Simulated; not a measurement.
# Hf_Zn (+2) in a 72-atom cell of ZnO (P6_3mc), part 2 of 2

One charge state (+2) of a substitutional impurity in ZnO (P6_3mc), run in a cell of 72 host atoms with 1 Zn taken out and 1 Hf put in.

Plane-wave PAW DFT, r2SCAN; relaxation and single points of a defect supercell at fixed charge in a uniform background.

So far: Set-up; Geometry, r2SCAN.

### Step 3. Single point on the relaxed structure

Level of this step: plane-wave PAW DFT, r2SCAN; single point of a charged defect supercell on the structure relaxed with r2SCAN; PAW set soft_1.

Defect states can disperse in a cell of this size, so the energy is taken again at a 2×2×2 shifted mesh, on the relaxed structure. This run also reports how far each state near the gap is spread.

The sampling is now a 2×2×2 shifted mesh.

File qp2.point/input.yaml:

```yaml
crystal:
  checkpoint: "../qp2.relax.run"
  host: checkpoint
total_charge: 2
basis:
  ecutwfc: 500
  xc_grid: 2
hamiltonian:
  xc: r2scan
  pseudopotentials: { kind: paw, paw: { folder: soft_1 } }
kpoints:
  mp_grid: { grid: [2, 2, 2], shift: [0.5, 0.5, 0.5] }
scf:
  occupations: { method: fermi_dirac, width: 0.01 }
  max_iter: 60
output:
  forces: true
  eigenvalues: true
  charged_corrections:
    epsilon: [5.3, 5.3, 5.34]
    static_epsilon: [10.07, 10.07, 10.93]
    defect_position: [0.444444, 0.555556, 0.500209]
  eigenstates: { localisation: true }
  populations: true
  band_densities: [{ bands: [v1, v1] }, { bands: [c1, c1] }]
  write_density: true
  write_potential: true
  volumetric_format: npy
checkpoint:
  read: "../qp2.relax.run"
  write: "../qp2.point.run"
  compress: false
  write_wavefunctions: false
  write_every: 100000
```

The run is started by

```console
$ dft run input.yaml --threads 4 --pin off --max-ram 15073MiB --backend cpu --events-out ev --progress --plain --runs-dir out
```

Numbers of over 12 decimals in the logs are rounded to 6 here.

Log:

```text
[...]
crystal.checkpoint: the structure is that of <dir>, a `relax` run, at its step 7: its result, under r2scan at a charge of 2 e; 72 atoms read, 0 with a starting moment; crystal.structure_sha256 for this input is
[...]
Crystal: 72 atoms, lattice volume = 850.248 Å³
Basis set: ecut = 500 eV, 21561 PW (Γ), exchange–correlation on 144×144×160 points (8 copies of the dense FFT grid, shifted against one another)
Bands: 402, of which v1, the nominal top of the filled ones, is band 330 counted from 1 (329 counted from 0)
Symmetry: 1 space group operations
[...]
k-points: 4 of 8 (time reversal used)
[...]
Stability of the state it starts from, as read at its close in the unpolarized treatment: not read negative (Ritz values of 1 − χ₀K, real part plus size of imaginary part, from 0.99 to 1.0, by its mixing steps under no symmetry)
[...]
SCF iter   7: F=-152647.262834 eV  HF=-152647.262834 eV  |F-HF|=2.28e-8  |Δ(HF+E_count)|=   1.95e-9  Δρ=2.79e-6  dr2=5.74e-8  dr2_τ=4.64e-9  ethr=1.52e-11  ⟨swp⟩=8.0  Hψ=11455  notcnv=0
SCF 1 converged in 7 iterations: F = -152647.262834 eV  dr2 = 5.74e-8
[...]
SCF converged after 7 iterations
Free energy (F): -152647.262834 eV
[...]
Internal energy: -152647.262834 eV  (E = F + TS)
E sigma→0 (E₀):  -152647.262834 eV
Fermi energy:    8.242073 eV
[...]
--- Forces (eV/Å), atoms counted from 1 ---
  atom   1  Zn    -0.00929958     0.00505480     0.00966676
  atom   2  Zn     0.00853862    -0.00526082     0.00923851
  [... 8 atoms left out ...]
  atom  11  O      0.02013715    -0.01919469     0.01050940
  [... 1 atom left out ...]
  atom  13  Zn    -0.01009058     0.00277652     0.00802474
  [... 21 atoms left out ...]
  atom  35  O     -0.01742934     0.00643962    -0.00151688
  atom  36  O     -0.00194874     0.00163938     0.00648206
  [... 1 atom left out ...]
  atom  38  Hf    -0.02452237     0.01426281    -0.02444029
  [... 1 atom left out ...]
  atom  40  O      0.00399375    -0.00327410    -0.02535152
  [... 2 atoms left out ...]
  atom  43  O      0.02670329    -0.00947916     0.00977938
  [... 1 atom left out ...]
  atom  45  Zn    -0.00889214     0.00884797     0.00671541
  atom  46  Zn     0.00418665     0.00183175     0.00553487
  [... 23 atoms left out ...]
  atom  70  Zn    -0.00397750    -0.01305076     0.00125838
  [... 2 atoms left out ...]
  max |Σ_I F_I| component: 1.51e-2 eV/Å
[...]
F Makov-Payne    = n/a  (the rows are of the electrons' constant alone; dft place-levels tells what screens the charge)
[...]
--- Band table (eV) ---
[...]
[... further k-points left out ...]
--- Löwdin populations: 72 sites ---
  site symbol       q [e]
     0     Zn     10.5065
     1     Zn     10.5120
  [... 8 atoms left out ...]
    10      O      7.0141
  [... 1 atom left out ...]
    12     Zn     10.5092
  [... 21 atoms left out ...]
    34      O      7.0148
    35      O      7.2881
  [... 1 atom left out ...]
    37     Hf     24.6565
  [... 1 atom left out ...]
    39      O      7.0117
  [... 2 atoms left out ...]
    42      O      7.0140
  [... 1 atom left out ...]
    44     Zn     10.5092
    45     Zn     10.5073
  [... 23 atoms left out ...]
    69     Zn     10.5077
  [... 2 atoms left out ...]
  spilling = 0.008645 (of n_electrons = 660.000000)
--- Band densities, each state counted as filled ---
  window                                       electrons  max residual (eV)  cut levels
  bands: [v1, v1]                               2.000000             3.1e-9           0
  bands: [c1, c1]                               2.000000             1.3e-4           0
```

The job ended after 2.7 min (4 threads of Arm Neoverse V2, shared host; peak memory 7.5 GiB).

Under r2SCAN at a 2×2×2 shifted mesh the largest force component on this structure is 0.03 eV/Å.

States next to the filling edge at the first k-point, on the run's own zero (eigenstates.tsv). The participation number counts the atoms that a state is spread over, of 72; bands count from 0.

| spin | band | energy (eV) | occupation | participation | largest share on | share |
| --- | --- | --- | --- | --- | --- | --- |
| both | 324 | 6.778 | 2.00 | 47.6 | O4 | 0.05 |
| both | 325 | 6.848 | 2.00 | 47.0 | O23 | 0.04 |
| both | 326 | 6.866 | 2.00 | 47.6 | O31 | 0.04 |
| both | 327 | 6.878 | 2.00 | 48.5 | O31 | 0.04 |
| both | 328 | 7.002 | 2.00 | 52.1 | O20 | 0.03 |
| both | 329 | 7.099 | 2.00 | 44.5 | O55 | 0.05 |
| both | 330 | 9.853 | 0.00 | 70.9 | O3 | 0.02 |
| both | 331 | 10.713 | 0.00 | 57.9 | Zn70 | 0.03 |
| both | 332 | 10.740 | 0.00 | 58.8 | O19 | 0.03 |
| both | 333 | 11.009 | 0.00 | 70.0 | O64 | 0.02 |
| both | 334 | 11.615 | 0.00 | 56.3 | O8 | 0.03 |

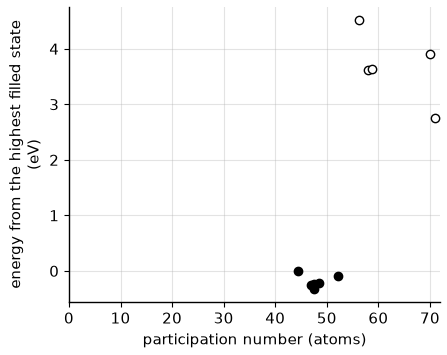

States next to the filling edge at the first k-point: energy against spread. Filled marks are occupied, open marks empty.

Under r2SCAN at the first k-point of a 2×2×2 shifted mesh, the highest filled state is spread over 44 of 72 atoms, and the lowest empty one, 2.75 eV above it, is spread over 71 of 72 atoms.

Valence electrons by atom (Löwdin), nearest atoms first, with the excess over far atoms of the same element, which can also hold differences between inequivalent host sites (the log counts sites from 0):

| atom | distance from the centre (Å) | electrons | excess |
| --- | --- | --- | --- |
| Hf38 | 0.04 | 24.657 | - |
| O40 | 1.93 | 7.012 | -0.293 |
| O43 | 1.97 | 7.014 | -0.291 |
| O11 | 1.98 | 7.014 | -0.291 |
| O35 | 1.98 | 7.015 | -0.290 |
| O36 | 3.10 | 7.288 | -0.017 |
| Zn45 | 3.31 | 10.509 | -0.002 |
| Zn13 | 3.32 | 10.509 | -0.002 |

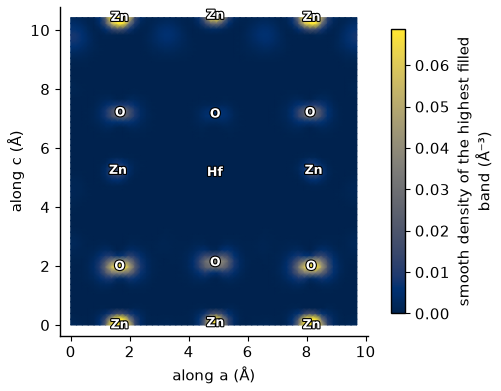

Smooth density of the highest filled band in the ac plane at fractional y = 0.556, through the centre, with atoms of Zn and O and Hf within 0.45 Å of it.

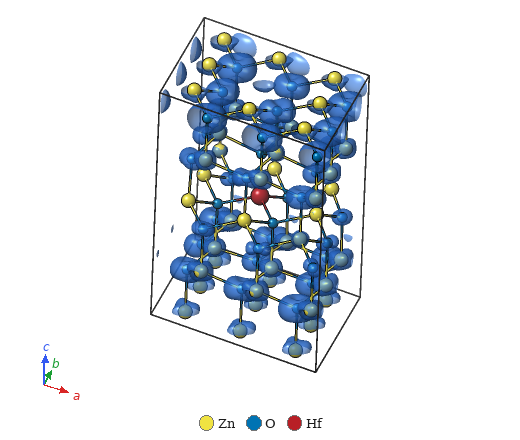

Surface of smooth density of the highest filled band = 0.0089 Å⁻³, which holds about 70 % of the integral of its size.

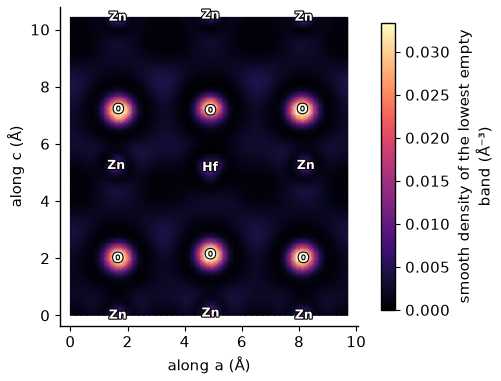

Smooth density of the lowest empty band in the ac plane at fractional y = 0.556, through the centre, with atoms of Zn and O and Hf within 0.45 Å of it.

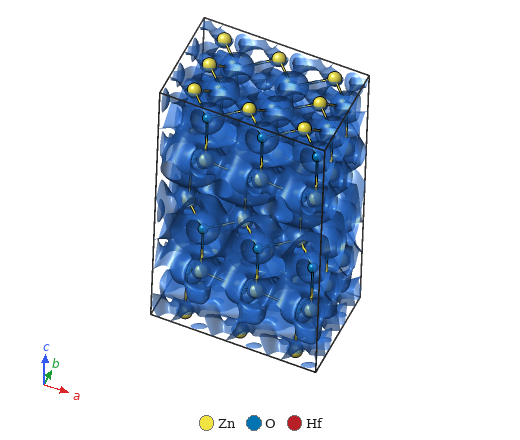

Surface of smooth density of the lowest empty band = 0.002 Å⁻³, which holds about 70 % of the integral of its size.

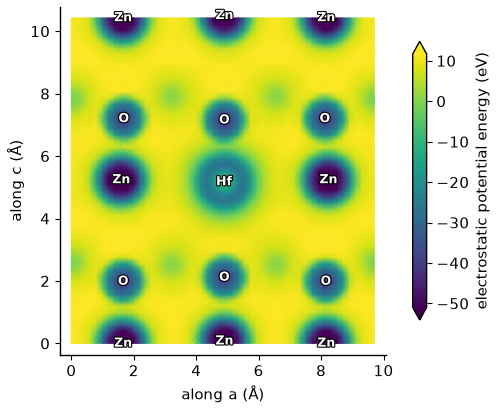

Electrostatic potential energy in the ac plane at fractional y = 0.556, through the centre, with atoms of Zn and O and Hf within 0.45 Å of it. With pseudopotentials it is smooth inside the atoms' cores, unlike the true potential.

### Step 4. Summary of results

```
charge                                                                 : +2
total moment                                                           : none, the run has no spin polarisation
energy gained in the first finished relaxation of this state as set up : 2.15 eV, from the randomly displaced start
largest displacement from the ideal sites                              : 0.13 Å
neighbours of Hf38                                                     : O 1.97, O 1.97, O 1.97, O 1.97, O 3.06, Zn 3.29, Zn 3.29, Zn 3.29, Zn 3.31, Zn 3.32, Zn 3.32, Zn 3.32, Zn 3.32, Zn 3.32 Å
move of Hf38 off its site                                              : 0.04 Å
highest filled state at the first k-point                              : spread over 44 of 72 atoms
lowest empty state at the first k-point                                : 2.75 eV above it, spread over 71 of 72 atoms
```

In words: At charge +2 the cell relaxes by 2.15 eV from its start (a figure that depends in part on that start) in its first finished relaxation; after the last one (r2SCAN) atoms stand up to 0.13 Å from the ideal sites; at the first k-point the highest filled state is spread over 44 of 72 atoms and the lowest empty one lies 2.75 eV above it. The energy fell by 2.149 eV from the randomly displaced start; against the sites as typed, O36 ends farthest off, by 0.13 Å, once the mean shift is taken out. Limits: r2SCAN makes the gap too small and tends to spread out bound carriers; spin–orbit coupling, which can matter with heavy atoms, is left out.

[Logs are printed without paths, hosts, clocks, repeated set-up lines and the standing remarks that a program may print on its own settings, such as how far it seeks lower states.]

[Hosts, paths, dates, database ids (printed as entryN), source tags and the programs' standing remarks are cut or masked in the printed files.]

[A defect's name tells the site on which it was built; relaxed atoms can leave that site.]

[For some hosts the program warned that the k-mesh of the response run may be too coarse for force constants and the static dielectric constant; such warnings are not shown here.]
